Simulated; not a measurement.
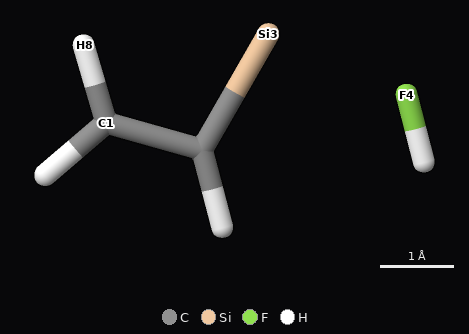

Figure 1. The structure as given in the input (stick view, seen on its broad side; atoms are numbered from 1 in the order of the input). Bond lengths as drawn: C–C 1.37 Å, C–H 1.10 to 1.11 Å, C–Si 1.83 Å and F–H 0.95 Å.

**Run report: C2H4FSi (charge +1), geometry relaxation**

The run: geometry relaxation of C2H4FSi, charge +1. Method and program: RKS PBE0-D4/def2-TZVP.

Figures and captions count atoms from 1; the log counts them from 0 in places.

### What the program printed
```
Functional definition: PBE0
  name "PBE0"
  cite "Adamo & Barone, J. Chem. Phys. 110, 6158 (1999) doi:10.1063/1.478522"
  cite "Perdew, Burke & Ernzerhof, Phys. Rev. Lett. 77, 3865 (1996) doi:10.1103/PhysRevLett.77.3865"
  parent pbe
  parameter a = 0.25
  parameter kappa = 0.804
  parameter beta = 0.06672455060314922
  exchange = (1 - a)*pbe_x(kappa = kappa, mu = beta*pi^2/3) + a*exact_x
  correlation = pbe_c(beta = beta)
960 factors; their error is unknown
mean field evaluation 1: about -12703.2973 eV, gradient 8.5e1 eV
mean field evaluation 2: about -12675.2420 eV, gradient 1.3e2 eV
mean field evaluation 4: about -12717.3814 eV, gradient 1.3e1 eV
mean field evaluation 8: about -12717.7494 eV, gradient 3.4e-2 eV
mean field evaluation 16: about -12717.7853 eV, gradient 2.2e-5 eV
mean field -12717.78529929 eV, -467.3699893245 hartree, gradient 2.2e-5 eV, S^2 0.000000; 0 other end points of the search recorded, 0 dependent functions left out
the calculation of the forces begins
reference -12717.78532604 eV, -467.3699903076 hartree; 19, 19 occupied and 135, 135 virtual orbitals, 960 factors
relax step   1: F+E_penalty+E_count = -12717.88960902 eV  Δ(F+E_penalty+E_count) = +0.000e0 eV  max|allowed force component| = 7.333e-1 eV/Å  Δτ_max = 0.0000 Å  (28 SCF iters, accepted)
these checks for a lower state are left out or cut short: starts, cluster_reference, orbital_swaps, neighbouring_geometries, increment
960 factors; their error is unknown
mean field -12717.82458617 eV, -467.3714330905 hartree, gradient 9.4e-6 eV, S^2 0.000000; 0 other end points of the search recorded, 0 dependent functions left out
the calculation of the forces begins
reference -12717.82461279 eV, -467.3714340687 hartree; 19, 19 occupied and 135, 135 virtual orbitals, 960 factors
relax step   2: F+E_penalty+E_count = -12717.92915275 eV  Δ(F+E_penalty+E_count) = -3.954e-2 eV  max|allowed force component| = 2.596e-1 eV/Å  Δτ_max = 0.0223 Å  (34 SCF iters, accepted)
these checks for a lower state are left out or cut short: starts, cluster_reference, orbital_swaps, neighbouring_geometries, increment
960 factors; their error is unknown
mean field -12717.83043246 eV, -467.3716479377 hartree, gradient 2.6e-5 eV, S^2 0.000000; 0 other end points of the search recorded, 0 dependent functions left out
the calculation of the forces begins
reference -12717.83045909 eV, -467.3716489166 hartree; 19, 19 occupied and 135, 135 virtual orbitals, 960 factors
relax step   3: F+E_penalty+E_count = -12717.93501512 eV  Δ(F+E_penalty+E_count) = -5.862e-3 eV  max|allowed force component| = 8.163e-2 eV/Å  Δτ_max = 0.0217 Å  (31 SCF iters, accepted)
these checks for a lower state are left out or cut short: starts, cluster_reference, orbital_swaps, neighbouring_geometries, increment
960 factors; their error is unknown
mean field evaluation 32: about -12717.7950 eV, gradient 7.6e-1 eV
mean field -12717.83150401 eV, -467.3716873166 hartree, gradient 2.7e-5 eV, S^2 0.000000; 0 other end points of the search recorded, 0 dependent functions left out
the calculation of the forces begins
reference -12717.83153068 eV, -467.3716882968 hartree; 19, 19 occupied and 135, 135 virtual orbitals, 960 factors
relax step   4: F+E_penalty+E_count = -12717.93602987 eV  Δ(F+E_penalty+E_count) = -1.015e-3 eV  max|allowed force component| = 6.708e-2 eV/Å  Δτ_max = 0.0138 Å  (32 SCF iters, accepted)
these checks for a lower state are left out or cut short: starts, cluster_reference, orbital_swaps, neighbouring_geometries, increment
960 factors; their error is unknown
mean field -12717.83262888 eV, -467.3717286548 hartree, gradient 1.1e-5 eV, S^2 0.000000; 0 other end points of the search recorded, 0 dependent functions left out
the calculation of the forces begins
reference -12717.83265604 eV, -467.3717296529 hartree; 19, 19 occupied and 135, 135 virtual orbitals, 960 factors
relax step   5: F+E_penalty+E_count = -12717.93616866 eV  Δ(F+E_penalty+E_count) = -1.388e-4 eV  max|allowed force component| = 2.689e-1 eV/Å  Δτ_max = 0.1568 Å  (32 SCF iters, accepted)
these checks for a lower state are left out or cut short: starts, cluster_reference, orbital_swaps, neighbouring_geometries, increment
960 factors; their error is unknown
mean field -12717.83713691 eV, -467.3718943220 hartree, gradient 8.9e-6 eV, S^2 0.000000; 0 other end points of the search recorded, 0 dependent functions left out
the calculation of the forces begins
reference -12717.83716396 eV, -467.3718953159 hartree; 19, 19 occupied and 135, 135 virtual orbitals, 960 factors
relax step   6: F+E_penalty+E_count = -12717.94076019 eV  Δ(F+E_penalty+E_count) = -4.592e-3 eV  max|allowed force component| = 3.043e-2 eV/Å  Δτ_max = 0.0278 Å  (31 SCF iters, accepted)
these checks for a lower state are left out or cut short: starts, cluster_reference, orbital_swaps, neighbouring_geometries, increment
960 factors; their error is unknown
mean field -12717.83731647 eV, -467.3719009206 hartree, gradient 9.3e-6 eV, S^2 0.000000; 0 other end points of the search recorded, 0 dependent functions left out
the calculation of the forces begins
reference -12717.83734350 eV, -467.3719019140 hartree; 19, 19 occupied and 135, 135 virtual orbitals, 960 factors
relax step   7: F+E_penalty+E_count = -12717.94098708 eV  Δ(F+E_penalty+E_count) = -2.269e-4 eV  max|allowed force component| = 7.695e-3 eV/Å  Δτ_max = 0.0097 Å  (34 SCF iters, accepted)
these checks for a lower state are left out or cut short: starts, cluster_reference, orbital_swaps, neighbouring_geometries, increment
960 factors; their error is unknown
mean field evaluation 64: about -12717.8373 eV, gradient 4.6e-3 eV
mean field -12717.83730652 eV, -467.3719005548 hartree, gradient 9.3e-6 eV, S^2 0.000000; 0 other end points of the search recorded, 0 dependent functions left out
the calculation of the forces begins
reference -12717.83733353 eV, -467.3719015474 hartree; 19, 19 occupied and 135, 135 virtual orbitals, 960 factors
relax step   8: F+E_penalty+E_count = -12717.94100945 eV  Δ(F+E_penalty+E_count) = -2.237e-5 eV  max|allowed force component| = 4.594e-3 eV/Å  Δτ_max = 0.0069 Å  (33 SCF iters, accepted)
```

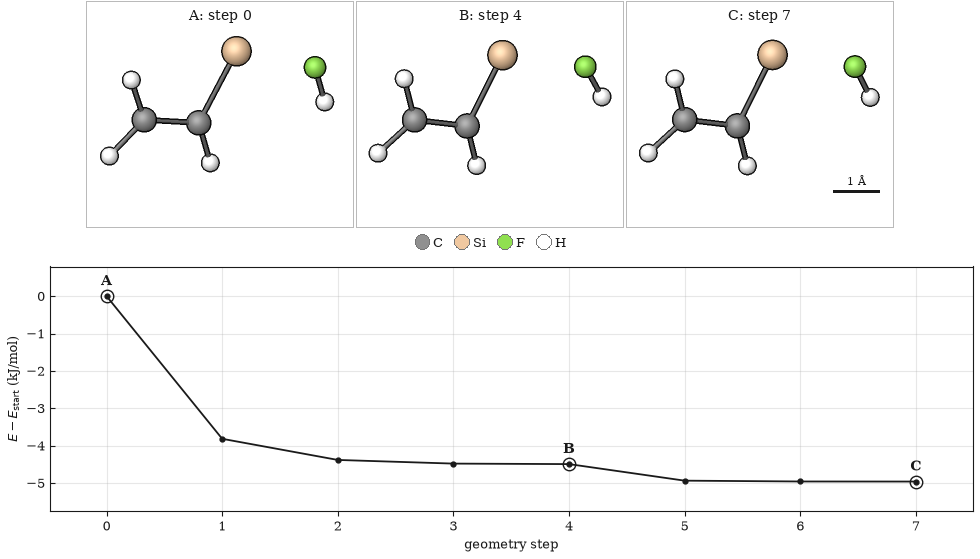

Figure 2. Frames of the relaxation (ball-and-stick view, seen at a tilt) above the curves, on which the letters mark them (the first geometry is step 0 here and step 1 in the log).

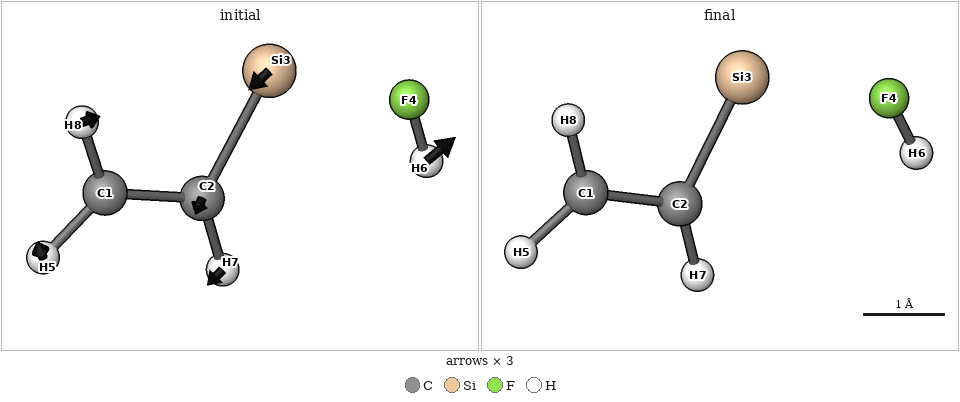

Figure 3. Before (left) and after (right) the relaxation, at one scale (ball-and-stick view, seen at a tilt). The black arrows give the displacements, magnified 3 times. The energy falls by 4.96 kJ/mol in 7 geometry steps. Largest force component: 0.73 eV/Å at the start, 0.0046 eV/Å at the end. The atom that moves furthest after the best rigid fit is H6 (0.16 Å). By element the largest moves are H 0.16 Å, Si 0.12 Å, C 0.08 Å, F 0.02 Å. Distances before and after: C2–Si3 1.834 → 1.802 Å, C2–H7 1.104 → 1.083 Å, C1–C2 1.367 → 1.348 Å, C1–H5 1.106 → 1.088 Å. Among the angles that change: C1–C2–Si3 104.0° → 98.7°, Si3–C2–H7 135.5° → 139.2°. (Atoms are counted from 1 in the order of the input.)

```
960 factors; their error is unknown
mean field -12717.83730652 eV, -467.3719005548 hartree, gradient 9.3e-6 eV, S^2 0.000000; 1 other end points of the search recorded, 0 dependent functions left out
the calculation of the forces begins
reference -12717.83733353 eV, -467.3719015474 hartree; 19, 19 occupied and 135, 135 virtual orbitals, 960 factors
Total energy: -12717.94103646 eV, -467.3757125599 hartree
Atom 0 at     0.103276     0.617445    -0.705686 Å, force    -0.000699    -0.003299    -0.001343 eV/Å
Atom 1 at    -0.038221    -0.086564     0.435528 Å, force    -0.001283     0.000637     0.002672 eV/Å
Atom 2 at     1.647182    -0.706317     0.584935 Å, force    -0.003448     0.000066     0.000075 eV/Å
Atom 3 at     1.372164    -1.821839     2.382680 Å, force     0.004594     0.000119    -0.000895 eV/Å
Atom 4 at    -0.695415     1.177470    -1.187399 Å, force     0.000542     0.001980    -0.000096 eV/Å
Atom 5 at     0.642923    -1.973118     2.949431 Å, force    -0.002741     0.000125     0.000776 eV/Å
Atom 6 at    -0.982178    -0.141988     0.963997 Å, force     0.001225    -0.000893    -0.000546 eV/Å
Atom 7 at     1.064156     0.671496    -1.239651 Å, force     0.001810     0.001265    -0.000643 eV/Å
Dipole moment:    -0.321692     0.007721     0.137569 e Å
```

### Trajectory as extended XYZ (Å, eV, eV/Å), 8 frames, from step=1 to step=8
```
8
Properties=species:S:1:pos:R:3:forces:R:3 step=1 energy=-12717.88961
C     0.0972    0.6240   -0.7130   -0.0094  -0.1735   0.2709
C     0.0338   -0.1115    0.4374    0.0241   0.2638  -0.4130
Si    1.7342   -0.7690    0.6366   -0.5315   0.2566  -0.1411
F     1.3552   -1.8202    2.3902   -0.7333  -0.0314   0.3883
H    -0.7667    1.1691   -1.1382    0.4926  -0.3190   0.2550
H     0.5358   -1.8885    2.8725    0.7032   0.0293  -0.3701
H    -0.9117   -0.1897    1.0014    0.5316   0.0466  -0.3232
H     1.0361    0.7225   -1.3033   -0.4773  -0.0725   0.3331
8
Properties=species:S:1:pos:R:3:forces:R:3 step=2 energy=-12717.92915
C     0.0987    0.6187   -0.7044    0.0291  -0.0553   0.0604
C     0.0335   -0.1093    0.4339    0.0673   0.0122  -0.0531
Si    1.7221   -0.7580    0.6246   -0.2596   0.1463  -0.1011
F     1.3426   -1.8093    2.3800   -0.2334  -0.0250   0.1471
H    -0.7529    1.1575   -1.1257    0.1382  -0.0796   0.0586
H     0.5418   -1.8878    2.8698    0.2223   0.0016  -0.1056
H    -0.9003   -0.1875    0.9906    0.1548   0.0090  -0.0828
H     1.0285    0.7122   -1.2850   -0.1187  -0.0092   0.0764
8
Properties=species:S:1:pos:R:3:forces:R:3 step=3 energy=-12717.93501
C     0.0997    0.6151   -0.7050    0.0461   0.0153   0.0275
C     0.0268   -0.1079    0.4308   -0.0305  -0.0248   0.0560
Si    1.7047   -0.7492    0.6167    0.0062   0.0507  -0.0816
F     1.3404   -1.8070    2.3775   -0.0147  -0.0130   0.0284
H    -0.7423    1.1566   -1.1281   -0.0101   0.0058  -0.0226
H     0.5561   -1.8987    2.8819    0.0039  -0.0149   0.0197
H    -0.9020   -0.1821    0.9854   -0.0177  -0.0061  -0.0023
H     1.0304    0.7097   -1.2754    0.0167  -0.0129  -0.0250
8
Properties=species:S:1:pos:R:3:forces:R:3 step=4 energy=-12717.93603
C     0.1000    0.6153   -0.7057    0.0392   0.0140   0.0395
C     0.0217   -0.1068    0.4302   -0.0159  -0.0207   0.0451
Si    1.7005   -0.7456    0.6122   -0.0037   0.0437  -0.0671
F     1.3413   -1.8073    2.3781    0.0033  -0.0134   0.0206
H    -0.7387    1.1591   -1.1323   -0.0140   0.0089  -0.0276
H     0.5636   -1.9061    2.8908   -0.0061  -0.0118   0.0196
H    -0.9076   -0.1794    0.9832   -0.0261  -0.0085   0.0024
H     1.0331    0.7075   -1.2726    0.0233  -0.0124  -0.0325
8
Properties=species:S:1:pos:R:3:forces:R:3 step=5 energy=-12717.93617
C     0.1075    0.6371   -0.7063   -0.0874  -0.2184  -0.0473
C    -0.0374   -0.0785    0.4290   -0.0352   0.0419  -0.0468
Si    1.6396   -0.7091    0.5862    0.0817  -0.0188  -0.0035
F     1.3714   -1.8241    2.3917   -0.2689  -0.0608   0.2122
H    -0.6989    1.1844   -1.1912    0.0426   0.0452   0.0308
H     0.6558   -1.9952    2.9812    0.2640   0.0750  -0.2325
H    -0.9841   -0.1471    0.9485   -0.0286   0.0459   0.0388
H     1.0601    0.6690   -1.2553    0.0317   0.0901   0.0483
8
Properties=species:S:1:pos:R:3:forces:R:3 step=6 energy=-12717.94076
C     0.1048    0.6164   -0.7056   -0.0304   0.0186  -0.0163
C    -0.0448   -0.0842    0.4367    0.0131   0.0019  -0.0036
Si    1.6403   -0.7028    0.5867    0.0073   0.0032  -0.0120
F     1.3718   -1.8218    2.3766    0.0076  -0.0190   0.0289
H    -0.6903    1.1773   -1.1925    0.0033  -0.0003   0.0003
H     0.6551   -1.9807    2.9575   -0.0052   0.0060  -0.0085
H    -0.9909   -0.1364    0.9614    0.0018  -0.0013  -0.0021
H     1.0677    0.6688   -1.2369    0.0025  -0.0090   0.0133
8
Properties=species:S:1:pos:R:3:forces:R:3 step=7 energy=-12717.94099
C     0.1034    0.6176   -0.7066   -0.0013   0.0045  -0.0036
C    -0.0399   -0.0848    0.4353   -0.0035  -0.0059   0.0059
Si    1.6448   -0.7059    0.5867    0.0013   0.0040  -0.0077
F     1.3729   -1.8234    2.3821   -0.0010  -0.0026   0.0067
H    -0.6946    1.1776   -1.1896    0.0010  -0.0001  -0.0005
H     0.6474   -1.9765    2.9534   -0.0008   0.0019  -0.0033
H    -0.9849   -0.1395    0.9620    0.0021  -0.0006   0.0016
H     1.0649    0.6714   -1.2395    0.0022  -0.0011   0.0009
8
Properties=species:S:1:pos:R:3:forces:R:3 step=8 energy=-12717.94101
C     0.1033    0.6174   -0.7057   -0.0007  -0.0033  -0.0013
C    -0.0382   -0.0866    0.4355   -0.0013   0.0006   0.0027
Si    1.6472   -0.7063    0.5849   -0.0034   0.0001   0.0001
F     1.3722   -1.8218    2.3827    0.0046   0.0001  -0.0009
H    -0.6954    1.1775   -1.1874    0.0005   0.0020  -0.0001
H     0.6429   -1.9731    2.9494   -0.0027   0.0001   0.0008
H    -0.9822   -0.1420    0.9640    0.0012  -0.0009  -0.0005
H     1.0642    0.6715   -1.2397    0.0018   0.0013  -0.0006
```

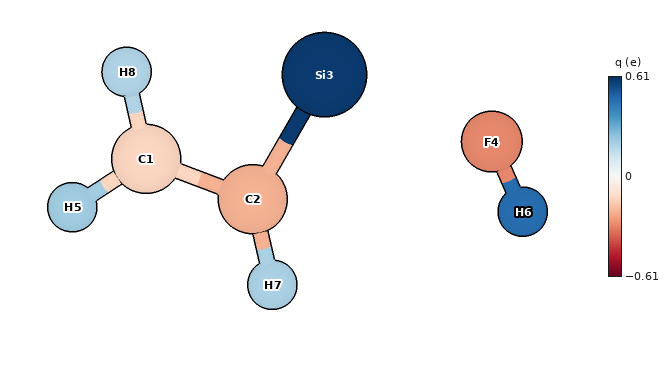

Figure 4. Mulliken charges, as the colour of each atom (ball-and-stick view, seen at a tilt; atoms are numbered from 1 in the order of the input). By element: C −0.21 to −0.13, Si +0.58, F −0.29 and H +0.18 to +0.47 e.

This output came from the following input.

### The input
```yaml
crystal:
  periodic: [false, false, false]
  atoms:
    - {symbol: C, position_ang: [0.097224, 0.624022, -0.712961]}
    - {symbol: C, position_ang: [0.033809, -0.111548, 0.437444]}
    - {symbol: Si, position_ang: [1.734187, -0.769038, 0.636569]}
    - {symbol: F, position_ang: [1.355198, -1.820223, 2.390231]}
    - {symbol: H, position_ang: [-0.766706, 1.169144, -1.138166]}
    - {symbol: H, position_ang: [0.535790, -1.888514, 2.872550]}
    - {symbol: H, position_ang: [-0.911731, -0.189709, 1.001441]}
    - {symbol: H, position_ang: [1.036116, 0.722451, -1.303272]}
basis:
  gaussian: {orbitals: def2-TZVP}
total_charge: 1
hamiltonian: {xc: pbe0, dispersion: d4}
relax: {f_tol: 0.005, max_steps: 200}
```

Launch command:
```bash
dft run in.yaml --threads 2 --pin off --events-out ev --progress --plain --max-ram 4352MiB
```

### Summary

| quantity | value |
| --- | --- |
| outcome | converged |
| total energy | −12717.9410 eV |
| mean-field energy | −12717.8373 eV |
| dispersion energy | −0.1037 eV |
| SCF solution under orbital rotations | stable |
| largest force (length of the vector) at the end | 0.005 eV/Å |
| hardware | 2 threads of Arm Neoverse V1, 23 GiB of memory available, shared host |
| wall time | 25 s (CPU time 47 s) |
| peak memory | 0.29 GiB |
